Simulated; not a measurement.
## GaAs: single-point calculation

System: GaAs (P1, 4 atoms in the cell).
Method: DFT, PBEsol, plane waves, PAW, no spin polarisation.

The structure derives from an entry of the Crystallography Open Database. Figures and captions count atoms from 1; the log counts them from 0 in places.

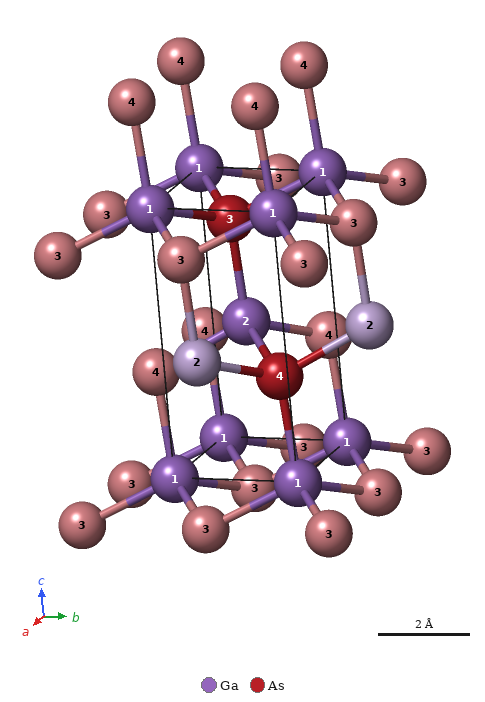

**Figure 1.** The structure as given in the input (ball-and-stick view of the cell of the calculation, seen slightly off an axis; neighbours outside the cell are drawn fainter; atoms are numbered from 1 in the order of the input). Near neighbours in the crystal (not all of them lie inside the picture): Ga has 4 As at 2.32 to 2.74 Å; As has 4 Ga at 2.32 to 2.74 Å.

Summary:

| quantity | value |
| --- | --- |
| outcome | converged |
| space group (tolerance 0.01 Å) | P1 (1) |
| electrons treated | 56 |
| free energy | −17113.3944 eV |
| Fermi energy | 8.494 eV |
| gap on the k-point mesh | 0.11 eV |
| pressure | 1.07 GPa |
| largest force (length of the vector) | 1.725 eV/Å |
| hardware | 1 thread of Intel Xeon @ 2.50GHz (Skylake/Cascade Lake), 32 GiB of memory available, shared host |
| wall time | 43 s |
| peak memory | 0.6 GiB |

Settings chosen away from the usual ones: scf.mixing.preconditioner set to resta.

Input:
```yaml
crystal:
  lattice:
    - [0.0, -2.8291375226, -2.8291375226]
    - [-2.8291375226, 0.0, -2.8291375226]
    - [2.8291375226, 2.8291375226, -5.6582750453]
  atoms:
    - { symbol: Ga, position: [0.0127787937, 0.00973766, -0.0018309331] }
    - { symbol: Ga, position: [0.4616636188, 0.4707870201, 0.5054927992] }
    - { symbol: As, position: [0.3877787937, 0.38473766, 0.8731690669] }
    - { symbol: As, position: [0.8877787937, 0.88473766, 0.3731690669] }
basis:
  ecutwfc: 420
kpoints:
  mp_grid: { grid: [6, 6, 8] }
hamiltonian:
  xc: pbesol
scf:
  occupations: { method: gaussian, width: 0.05 }
  mixing: { preconditioner: resta }
output:
  forces: true
  eigenvalues: true
  stress: true
```

Launched with:
```bash
dft run input.yaml --threads 1 --pin off --max-ram 2560MiB --backend cpu --events-out ev --progress --plain --runs-dir out
```

The program's output:
```
Engine: dft, x86_64-unknown-linux-gnu
Pseudopotentials: kind: paw
Pseudopotential: Ga, paw, valence charge 13, recommended cutoff 420 eV (normal), Ga.paw
Pseudopotential: As, paw, valence charge 15, recommended cutoff 420 eV (normal), As.paw
Functional definition: PBEsol
  exchange = pbesol_x
  correlation = pbesol_c
Crystal: 4 atoms, lattice volume = 90.578 Å³
Basis set: ecut = 420 eV, 1779 PW (Γ), exchange–correlation on 54×54×96 points (8 copies of the dense FFT grid, shifted against one another)
Bands: 34, of which v1, the nominal top of the filled ones, is band 28 counted from 1 (27 counted from 0)
Symmetry: 1 space group operations
Space group: P1 (ITA 1), of the structure as read, at distance tolerance 4.5e-5 Å
k-points: 148 of 288 (time reversal used)
Non-local potential: Ga, projectors of the file, l = 0: 2, l = 1: 2, l = 2: 3, l = 3: 1
Non-local potential: As, projectors of the file, l = 0: 2, l = 1: 2, l = 2: 3, l = 3: 1
PAW form: soft (Blöchl's): semilocal exchange-correlation on the pseudo side does not see the compensation charge
PAW frozen core: Ga, regenerated for the run's functional, and the local potential with it (the file was generated under x = pbe(κ = 0.804, μ = 0.2195149727645171), c = pbe(β = 0.06672455060314922))
PAW frozen core: As, regenerated for the run's functional, and the local potential with it (the file was generated under x = pbe(κ = 0.804, μ = 0.2195149727645171), c = pbe(β = 0.06672455060314922))
PAW one-centre angular grid: Ga, 590 points (default); XC on 64 Gauss nodes
PAW one-centre angular grid: As, 590 points (default); XC on 64 Gauss nodes
Initial density: superposition of atomic densities (neutral atoms: chi_scale 0, normalization atom), corrected by the library's trained network
Initial wavefunctions: pseudopotential atomic-orbital guess
Functional: x = pbesol(κ = 0.804, μ = 0.12345679012345678), c = pbesol(β = 0.046)
SCF iter   1: F=—  HF=-17113.400713 eV  |F-HF|=—  |Δ(HF+E_count)|=         —  Δρ=2.97e-3  dr2=1.26e-2  ethr=1.77e-3  ⟨swp⟩=6.0  Hψ=19717  notcnv=0
preconditioner: resta → Resta (q_TF=auto, 2.518 Å⁻¹)  ε∞=3.6, the Penn estimate 3.5748506948596614  [insulator: Δε(μ)=0.089 eV  Ē_g=14.589 eV  σ=0.050 eV  W_gap=0.79  ℏωp=23.4 eV]
SCF iter   2: F=—  HF=-17113.394825 eV  |F-HF|=—  |Δ(HF+E_count)|=   5.89e-3  Δρ=1.63e-3  dr2=3.32e-3  ethr=2.24e-5  ⟨swp⟩=2.4  Hψ=10316  notcnv=0  defer=11
SCF iter   3: F=—  HF=-17113.394462 eV  |F-HF|=—  |Δ(HF+E_count)|=   3.63e-4  Δρ=5.88e-4  dr2=3.85e-4  ethr=5.92e-6  ⟨swp⟩=2.0  Hψ=7476  notcnv=0  defer=2
automatic band count: iteration 3 solves 33 bands in place of 34: the levels show a gap, and the empty bands left out lie too high to hold charge; the band table lists the bands solved (type scf.n_extra_bands for more)
SCF iter   4: F=—  HF=-17113.394416 eV  |F-HF|=—  |Δ(HF+E_count)|=   4.68e-5  Δρ=2.55e-4  dr2=9.70e-5  ethr=6.88e-7  ⟨swp⟩=2.0  Hψ=7476  notcnv=0  defer=2
SCF iter   5: F=—  HF=-17113.394415 eV  |F-HF|=—  |Δ(HF+E_count)|=   5.05e-7  Δρ=1.17e-4  dr2=1.25e-5  ethr=1.73e-7  ⟨swp⟩=2.0  Hψ=7476  notcnv=0  defer=2
SCF iter   6: F=—  HF=-17113.394429 eV  |F-HF|=—  |Δ(HF+E_count)|=   1.36e-5  Δρ=1.68e-5  dr2=1.89e-7  ethr=2.22e-8  ⟨swp⟩=2.0  Hψ=5997  notcnv=0  defer=2
SCF iter   7: F=-17113.394429 eV  HF=-17113.394429 eV  |F-HF|=1.94e-8  |Δ(HF+E_count)|=   4.66e-7  Δρ=3.58e-6  dr2=1.43e-8  ethr=1.79e-10  ⟨swp⟩=6.4  Hψ=21130  notcnv=0
SCF 1 converged in 7 iterations: F = -17113.394429 eV  dr2 = 1.43e-8
  greatest PAW one-centre occupation: 0.999 electrons in one spin orbital (limit 2), on the As atom at site 3 (counted from 0), in its partial waves of l = 2
```

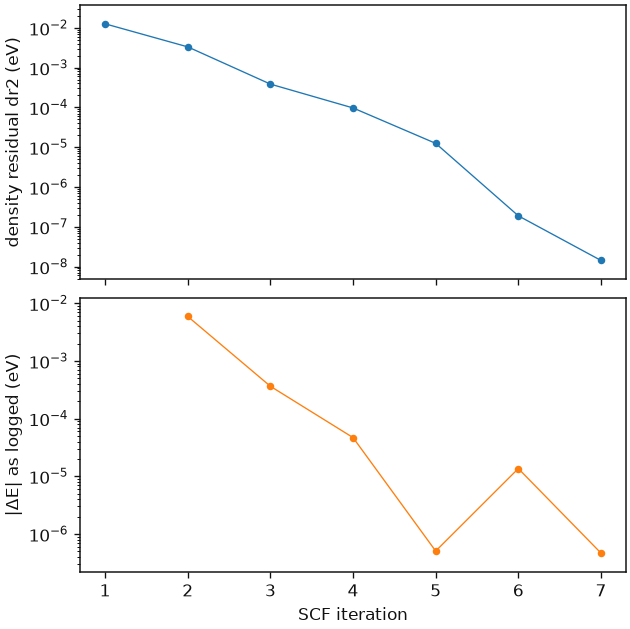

**Figure 2.** Convergence of the self-consistent field: density residual dr2 and size of the energy change against the SCF iteration. The residual falls at every step.

```
SCF converged after 7 iterations
Free energy (F): -17113.394429 eV
Harris-Foulkes:  -17113.394429 eV  (|F-HF|=1.94e-8)
Internal energy: -17113.394295 eV  (E = F + TS)
E sigma→0 (E₀):  -17113.394362 eV
Entropy (-TS):   -0.000134 eV (-0.034 meV/atom)
Fermi energy:    8.493812 eV
--- Per-component energies (eV) ---
  E_band       = -635.308922
  E_kinetic    = 439.165301
  E_local      = -7861.096959  (includes V_loc(G=0)·N_el)
  E_nonlocal   = -484.780052
  E_hartree    = 3953.467597
  E_xc         = -294.673806
  E_vxc        = -275.080089  (∫ρ·V_xc dr)
  E_paw        = -7485.084127  (= ΣΔE_a)
  E_vpaw       = -360.450243  (= ΣTr[D̂ρ^β])
  E_aug_tail   = -0.000266  (compensation charges beyond the density's cutoff)
  E_ewald      = -5384.050796
  E_core_change = 3.658813  (= ΣΔE_core)
  E_smearing   = -0.000134  (= −TS)
  E_closure    = -0.000000  (closes the sum)
  Σ components = -17113.394429   (vs F -17113.394429, Δ=0.00e0)
--- Forces (eV/Å), atoms counted from 1 ---
  atom   1  Ga     0.03065455     0.01713515    -0.08652550
  atom   2  Ga    -0.44265302    -0.92402998    -1.38720473
  atom   3  As     0.12256153     0.13933497    -0.01062634
  atom   4  As     0.28943933     0.76756097     1.48435506
  max |Σ_I F_I| component: 2.39e-6 eV/Å
--- Stress (GPa, compression-positive) ---
        1.380589      -2.040860      -1.240690
       -2.040860       1.146199      -0.512773
       -1.240690      -0.512773       0.695657
  P = ⅓ Tr σ = 1.0741 GPa (10.741 kbar)
--- Band table (eV; the first three rows and the last of 148) ---
  k-point 0: bands = ["-27.2100", "-27.2073", "-27.2000", "-27.1984", "-27.1915", "-27.1028", "-27.1005", "-27.0641", "-27.0558", "-27.0536", "-6.9245", "-6.8485", "-6.8368", "-6.8285", "-6.8035", "-6.8010", "-6.7628", "-6.7556", "-6.7393", "-6.7299", "-4.7206", "-2.9527", "1.2792", "6.4663", "7.0967", "7.7461", "7.8743", "8.4157", "8.5451", "9.0288", "11.4983", "11.7302", "11.7909"]
  k-point 1: bands = ["-27.2100", "-27.2073", "-27.2000", "-27.1984", "-27.1915", "-27.1028", "-27.1005", "-27.0641", "-27.0558", "-27.0536", "-6.9227", "-6.8500", "-6.8409", "-6.8248", "-6.8030", "-6.8012", "-6.7631", "-6.7560", "-6.7393", "-6.7299", "-4.6754", "-3.0650", "1.4829", "6.4925", "7.0080", "7.1650", "7.6962", "8.4396", "8.9579", "9.1978", "11.4981", "11.8338", "11.8884"]
  k-point 2: bands = ["-27.2100", "-27.2073", "-27.2000", "-27.1984", "-27.1915", "-27.1028", "-27.1005", "-27.0641", "-27.0558", "-27.0536", "-6.9176", "-6.8581", "-6.8422", "-6.8204", "-6.8022", "-6.8016", "-6.7638", "-6.7571", "-6.7394", "-6.7299", "-4.5421", "-3.3443", "2.0352", "5.9416", "6.5697", "7.1706", "7.5468", "8.3253", "9.0928", "9.6137", "11.6021", "12.0976", "12.2082"]
  k-point 147: bands = ["-27.2093", "-27.2067", "-27.2004", "-27.1984", "-27.1908", "-27.1028", "-27.1004", "-27.0629", "-27.0560", "-27.0530", "-6.9454", "-6.9206", "-6.8249", "-6.8037", "-6.7886", "-6.7802", "-6.7742", "-6.7497", "-6.7415", "-6.7324", "-2.8791", "-2.6815", "1.6523", "2.5747", "4.4561", "4.9158", "5.7269", "5.9165", "9.6508", "10.0846", "12.6565", "12.9565", "13.5826"]
```

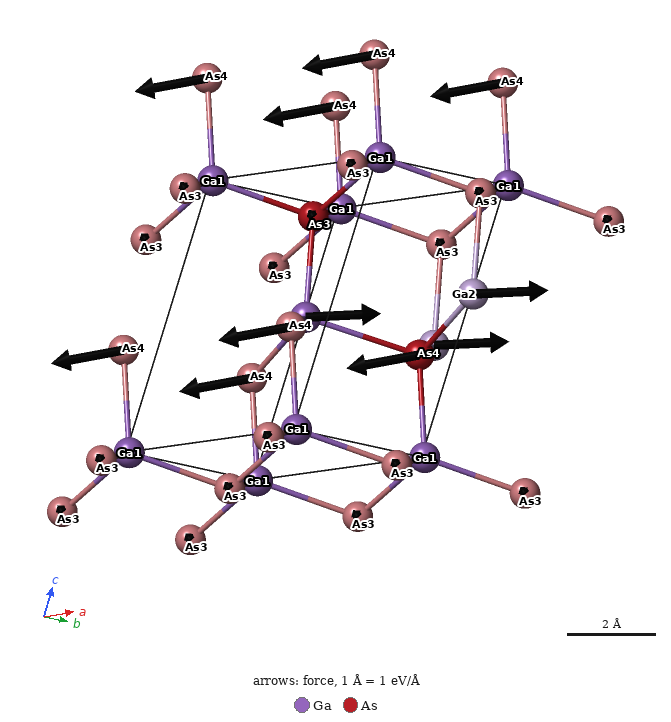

**Figure 3.** Forces on the atoms as black arrows (ball-and-stick view of the cell of the calculation, seen at an oblique angle; neighbours outside the cell are drawn fainter; atoms are numbered from 1 in the order of the input); the smallest are left out. The largest act on Ga2 (1.72 eV/Å); As4 (1.70 eV/Å). The geometry is not a stationary point of this energy.

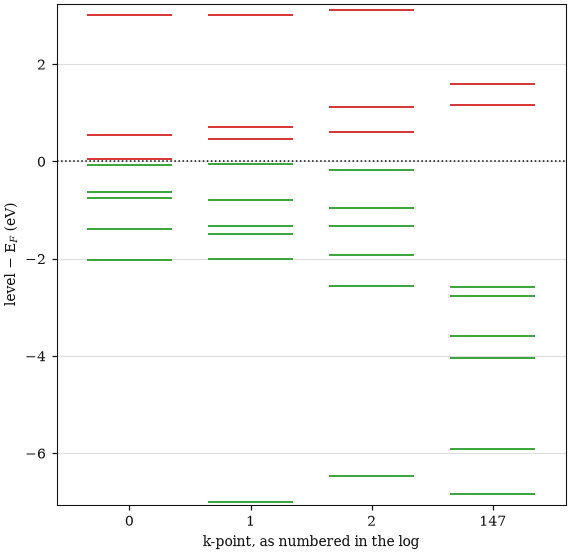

**Figure 4.** Kohn–Sham levels near the Fermi level (dotted) at the few k-points that the log prints; levels within 0.02 eV of each other stand side by side. Among these points the highest filled and lowest empty levels are 0.11 eV apart, which is the gap on the mesh.
